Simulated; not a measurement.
# BGe₂H (singlet): one geometry, many settings at a displaced geometry (v1)

Aim: run BGe₂H (singlet) at one geometry under a spread of methods and options, and see what each costs and gives.

Computed with an electronic-structure code, Gaussian basis. Level: the settings change from run to run.

24 further runs of the same task are left out: 13 that didn't finish, 11 set aside as unsound or not needed. Runs told in other sessions of the task aren't counted.

### Step 1. The system

The geometry is a PBE0/def2-TZVP stationary point (not a proven minimum) with its atoms shifted at random (size 0.040 Å). No spin-orbit coupling is included. The filled d shell of Ge may be among the frozen orbitals whatever the setting's name suggests.

4 atoms, charge 0, spin multiplicity 1.

Atoms are counted from 1 here; the program's logs count them from 0.

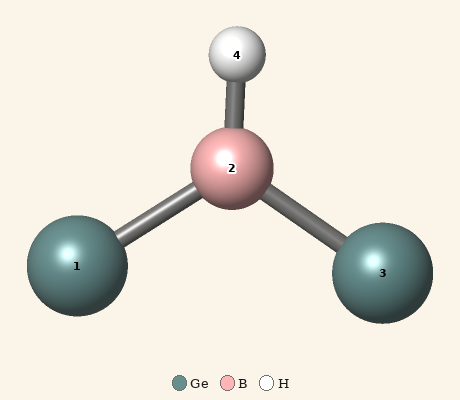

The structure; germanium teal, boron pink, hydrogen white; atoms are numbered from 1 in the order of the file.

### Step 2. CCSD on RHF/cc-pVDZ

in.yaml

```yaml
crystal:
  periodic: [false, false, false]
  atoms:
    - {symbol: Ge, position_ang: [-0.021378, -0.109816, 1.606601]}
    - {symbol: B, position_ang: [-0.022211, 0.982431, 0.014629]}
    - {symbol: Ge, position_ang: [0.025753, -0.066649, -1.608803]}
    - {symbol: H, position_ang: [-0.077024, 2.180010, 0.001818]}
basis:
  gaussian: {orbitals: cc-pVDZ, fitting: {mean_field: def2-universal-jkfit}}
magnetization: {spin_polarized: false}
hamiltonian: {pseudopotentials: {relativity: none}}
correlation: {method: ccsd, electrons: valence}
```

The run is started by

```console
$ dft run in.yaml --threads 1 --pin off --events-out ev --progress --plain --max-ram 2393MiB
```

The program printed:

```text
Functional definition: HF
  name "HF"
  cite "Fock, Z. Phys. 61, 126 (1930) doi:10.1007/BF01340294"
  parent pbe
  exchange = exact_x
  correlation = 0
625 factors; integrals over basis functions are off by at most 2.7e-1 eV
mean field evaluation 1: about -113628.3096 eV, gradient 2.2e1 eV
mean field evaluation 2: about -113629.6783 eV, gradient 1.2e1 eV
mean field evaluation 4: about -113630.3309 eV, gradient 6.6e-1 eV
mean field evaluation 8: about -113628.3105 eV, gradient 2.2e1 eV
mean field evaluation 16: about -113627.3189 eV, gradient 1.8e-1 eV
mean field evaluation 32: about -113627.3184 eV, gradient 1.8e-3 eV
mean field -113630.34146298 eV, -4175.8380273528 hartree, gradient 1.4e-6 eV, S^2 0.000000; 1 other end points of the search recorded, 0 dependent functions left out; unrestricted orbitals would lower it
determinant -113630.34146298 eV, -4175.8380273528 hartree, with singles and doubles -113638.58864027 eV, -4176.1411055281 hartree
determinant -113627.31843174 eV, -4175.7269330038 hartree, with singles and doubles -113635.36847392 eV, -4176.0227665975 hartree
19 core orbitals not correlated: weight in the atoms' cores, before any rotation towards them, 1.000 or more for the frozen orbitals, at most 0.000 for the correlated occupied ones
reference -113630.34146298 eV, -4175.8380273528 hartree; 16, 16 occupied and 38, 38 virtual orbitals, 625 factors
second order -7.33238795 eV of doubles, -0.00000000 eV of singles
cycle   1  -8.24605012 eV  change    1.1e-3 eV  update   3.3e-3
cycle   2  -8.24808480 eV  change   -2.0e-3 eV  update   2.2e-3
cycle   3  -8.24715599 eV  change    9.3e-4 eV  update   1.5e-3
cycle   4  -8.24741044 eV  change   -2.5e-4 eV  update   5.2e-4
cycle   5  -8.24809030 eV  change   -6.8e-4 eV  update   1.9e-4
cycle   6  -8.24836679 eV  change   -2.8e-4 eV  update   4.8e-5
cycle   7  -8.24836183 eV  change    5.0e-6 eV  update   2.1e-5
Total energy: -113638.58982481 eV, -4176.1411490591 hartree
```

It took 6 s on 1 thread of Arm Neoverse V1, shared host.

From the report: correlation -8.2484 eV; T1 0.021; largest double amplitude 0.15.

### Step 3. NEVPT2(12,8)/STO-3G

in.yaml

```yaml
crystal:
  periodic: [false, false, false]
  atoms:
    - {symbol: Ge, position_ang: [-0.021378, -0.109816, 1.606601]}
    - {symbol: B, position_ang: [-0.022211, 0.982431, 0.014629]}
    - {symbol: Ge, position_ang: [0.025753, -0.066649, -1.608803]}
    - {symbol: H, position_ang: [-0.077024, 2.180010, 0.001818]}
basis:
  gaussian: {orbitals: STO-3G}
correlation: {method: sc_nevpt2, electrons: outside_noble_gas, active_space: {window: {electrons: 12, orbitals: 8}}}
output: {forces: true}
```

Same command.

The program printed:

```text
Functional definition: HF
  name "HF"
  cite "Fock, Z. Phys. 61, 126 (1930) doi:10.1007/BF01340294"
  parent pbe
  exchange = exact_x
  correlation = 0
427 factors; integrals over basis functions are off by at most 7.8e-5 eV
mean field evaluation 1: about -112335.2670 eV, gradient 1.2e1 eV
mean field evaluation 2: about -112335.2793 eV, gradient 1.2e1 eV
mean field evaluation 4: about -112336.1092 eV, gradient 2.3e0 eV
mean field evaluation 8: about -112336.1418 eV, gradient 3.4e-3 eV
mean field -112336.14178472 eV, -4128.2770664167 hartree, gradient 4.1e-6 eV, S^2 0.000000; 0 other end points of the search recorded, 0 dependent functions left out; unrestricted orbitals would lower it
reference -112336.14178472 eV, -4128.2770664167 hartree; 35, 35 occupied and 7, 7 virtual orbitals, 427 factors
state -112337.66821171 eV, -4128.3331615739 hartree
state -112337.66821171 eV, -4128.3331615739 hartree; corrected -112339.50739976 eV, -4128.4007504880 hartree
the calculation of the forces begins
Total energy: -112339.50739976 eV, -4128.4007504880 hartree
Atom 0 at    -0.021378    -0.109816     1.606601 Å, force     0.010001     1.400354    -2.375695 eV/Å
Atom 1 at    -0.022211     0.982431     0.014629 Å, force    -0.002406    -1.814731     0.138002 eV/Å
Atom 2 at     0.025753    -0.066649    -1.608803 Å, force    -0.062963     1.391213     2.355214 eV/Å
Atom 3 at    -0.077024     2.180010     0.001818 Å, force     0.055368    -0.976835    -0.117522 eV/Å
Dipole moment:     0.005206    -0.106730    -0.052293 e Å
```

Run time: 3.9 s. Hardware: 1 thread of Arm Neoverse V1, shared host.

From the report: 784 determinants; active occupations 2.00, 2.00, 2.00, 1.98, 1.96, 1.76, 0.24, 0.06.

### Step 4. HF/6-31G

in.yaml, as its differences from that of step 3:

```diff
@@ -8,4 +8,6 @@
 basis:
-  gaussian: {orbitals: STO-3G}
-correlation: {method: sc_nevpt2, electrons: outside_noble_gas, active_space: {window: {electrons: 12, orbitals: 8}}}
-output: {forces: true}
+  gaussian: {orbitals: 6-31G}
+magnetization: {spin_polarized: false}
+hamiltonian: {xc: hf}
+accuracy: high
+output: {orbitals: {seedname: orbitals}}
```

Launched as before.

The program printed:

```text
Functional definition: HF
  name "HF"
  cite "Fock, Z. Phys. 61, 126 (1930) doi:10.1007/BF01340294"
  parent pbe
  exchange = exact_x
  correlation = 0
1186 factors; integrals over basis functions are off by at most 4.1e-9 eV
mean field evaluation 1: about -113612.0267 eV, gradient 1.9e1 eV
mean field evaluation 2: about -113612.0631 eV, gradient 1.9e1 eV
mean field evaluation 4: about -113613.5055 eV, gradient 2.5e0 eV
mean field evaluation 8: about -113613.5709 eV, gradient 3.3e-1 eV
mean field evaluation 16: about -113613.5729 eV, gradient 2.2e-8 eV
mean field -113613.57289947 eV, -4175.2217940100 hartree, gradient 2.2e-8 eV, S^2 0.000000; 0 other end points of the search recorded, 0 dependent functions left out
reference -113613.57289947 eV, -4175.2217940100 hartree; 35, 35 occupied and 34, 34 virtual orbitals, 1186 factors
Total energy: -113613.57289947 eV, -4175.2217940100 hartree
```

Run time: 2.1 s. Hardware: 1 thread of Arm Neoverse V1, shared host.

### Step 5. HF/cc-pVDZ

in.yaml, as its differences from that of step 4:

```diff
@@ -8,6 +8,5 @@
 basis:
-  gaussian: {orbitals: 6-31G}
+  gaussian: {orbitals: cc-pVDZ}
 magnetization: {spin_polarized: false}
 hamiltonian: {xc: hf}
-accuracy: high
-output: {orbitals: {seedname: orbitals}}
+output: {forces: true, orbitals: {seedname: orbitals}}
```

Same command.

The program printed:

```text
Functional definition: HF
  name "HF"
  cite "Fock, Z. Phys. 61, 126 (1930) doi:10.1007/BF01340294"
  parent pbe
  exchange = exact_x
  correlation = 0
833 factors; integrals over basis functions are off by at most 1.3e-3 eV
mean field evaluation 1: about -113628.3092 eV, gradient 2.2e1 eV
mean field evaluation 2: about -113628.3139 eV, gradient 2.2e1 eV
mean field evaluation 4: about -113630.2589 eV, gradient 2.7e0 eV
mean field evaluation 8: about -113630.3444 eV, gradient 1.5e-3 eV
mean field -113630.34435954 eV, -4175.8381337993 hartree, gradient 2.3e-5 eV, S^2 0.000000; 0 other end points of the search recorded, 0 dependent functions left out
the calculation of the forces begins
reference -113630.34435954 eV, -4175.8381337993 hartree; 35, 35 occupied and 38, 38 virtual orbitals, 833 factors
Total energy: -113630.34435954 eV, -4175.8381337993 hartree
Atom 0 at    -0.021378    -0.109816     1.606601 Å, force     0.004061    -0.239191     0.156165 eV/Å
Atom 1 at    -0.022211     0.982431     0.014629 Å, force    -0.008014     0.331807     0.011041 eV/Å
Atom 2 at     0.025753    -0.066649    -1.608803 Å, force     0.009048    -0.242330    -0.169815 eV/Å
Atom 3 at    -0.077024     2.180010     0.001818 Å, force    -0.005095     0.149714     0.002608 eV/Å
Dipole moment:     0.001883    -0.076723     0.000197 e Å
```

It took 2.6 s on 1 thread of Arm Neoverse V1, shared host.

### Step 6. BCCD on RHF/cc-pVDZ

in.yaml, as its differences from that of step 5:

```diff
@@ -10,3 +10,4 @@
 magnetization: {spin_polarized: false}
-hamiltonian: {xc: hf}
-output: {forces: true, orbitals: {seedname: orbitals}}
+correlation: {method: bccd, electrons: valence}
+scf: {omitted_lower_state_checks: [cluster_reference]}
+output: {forces: true}
```

The command is unchanged.

The program printed:

```text
Functional definition: HF
  name "HF"
  cite "Fock, Z. Phys. 61, 126 (1930) doi:10.1007/BF01340294"
  parent pbe
  exchange = exact_x
  correlation = 0
these checks for a lower state are left out or cut short: cluster_reference
833 factors; integrals over basis functions are off by at most 1.3e-3 eV
mean field evaluation 1: about -113628.3092 eV, gradient 2.2e1 eV
mean field evaluation 2: about -113628.3139 eV, gradient 2.2e1 eV
mean field evaluation 4: about -113630.2589 eV, gradient 2.7e0 eV
mean field evaluation 8: about -113630.3444 eV, gradient 1.5e-3 eV
mean field -113630.34435954 eV, -4175.8381337993 hartree, gradient 1.7e-6 eV, S^2 0.000000; 0 other end points of the search recorded, 0 dependent functions left out; unrestricted orbitals would lower it
19 core orbitals not correlated: weight in the atoms' cores, before any rotation towards them, 1.000 or more for the frozen orbitals, at most 0.000 for the correlated occupied ones
reference -113630.34435954 eV, -4175.8381337993 hartree; 16, 16 occupied and 38, 38 virtual orbitals, 833 factors
second order -7.33450753 eV of doubles, -0.00000000 eV of singles
cycle   1  -7.81466928 eV  change   -4.8e-1 eV  update   1.2e-1
cycle   2  -8.16764573 eV  change   -3.5e-1 eV  update   4.1e-2
cycle   3  -8.24153368 eV  change   -7.4e-2 eV  update   3.0e-2
cycle   4  -8.22158354 eV  change    2.0e-2 eV  update   1.4e-2
cycle   5  -8.21404166 eV  change    7.5e-3 eV  update   9.2e-3
cycle   6  -8.20890479 eV  change    5.1e-3 eV  update   4.2e-3
cycle   7  -8.20671361 eV  change    2.2e-3 eV  update   1.5e-3
cycle   8  -8.20660189 eV  change    1.1e-4 eV  update   6.4e-4
cycle   9  -8.20671869 eV  change   -1.2e-4 eV  update   2.7e-4
cycle  10  -8.20661848 eV  change    1.0e-4 eV  update   8.6e-5
cycle  11  -8.20663356 eV  change   -1.5e-5 eV  update   3.9e-5
cycle  12  -8.20665061 eV  change   -1.7e-5 eV  update   2.0e-5
cycle  13  -8.20664936 eV  change    1.2e-6 eV  update   1.4e-5
cycle  14  -8.20666745 eV  change   -1.8e-5 eV  update   9.2e-6
cycle  15  -8.20665873 eV  change    8.7e-6 eV  update   4.5e-6
cycle  16  -8.20665662 eV  change    2.1e-6 eV  update   2.2e-6
cycle  17  -8.20665582 eV  change    8.0e-7 eV  update   1.0e-6
WARN: the results are in doubt because among natural orbitals full CI differs from the method by -0.096 eV
the calculation of the forces begins
Total energy: -113638.55101536 eV, -4176.1397228379 hartree
Atom 0 at    -0.021378    -0.109816     1.606601 Å, force     0.003970    -0.259604     0.252947 eV/Å
Atom 1 at    -0.022211     0.982431     0.014629 Å, force    -0.002569     0.159126     0.029674 eV/Å
Atom 2 at     0.025753    -0.066649    -1.608803 Å, force     0.011523    -0.254701    -0.271691 eV/Å
Atom 3 at    -0.077024     2.180010     0.001818 Å, force    -0.012924     0.355178    -0.010929 eV/Å
Dipole moment:     0.001495    -0.084575    -0.004829 e Å
In doubt: among natural orbitals full CI differs from the method by -0.096 eV
Checks for a lower state left out: cluster_reference
```

Wall time 15 s (1 thread of Arm Neoverse V1, shared host); peak memory 0.28 GiB.

From the report: correlation -8.2067 eV; largest double amplitude 0.14. Mind the lines of doubt at the end of the log.

[end of part 1 of 2]
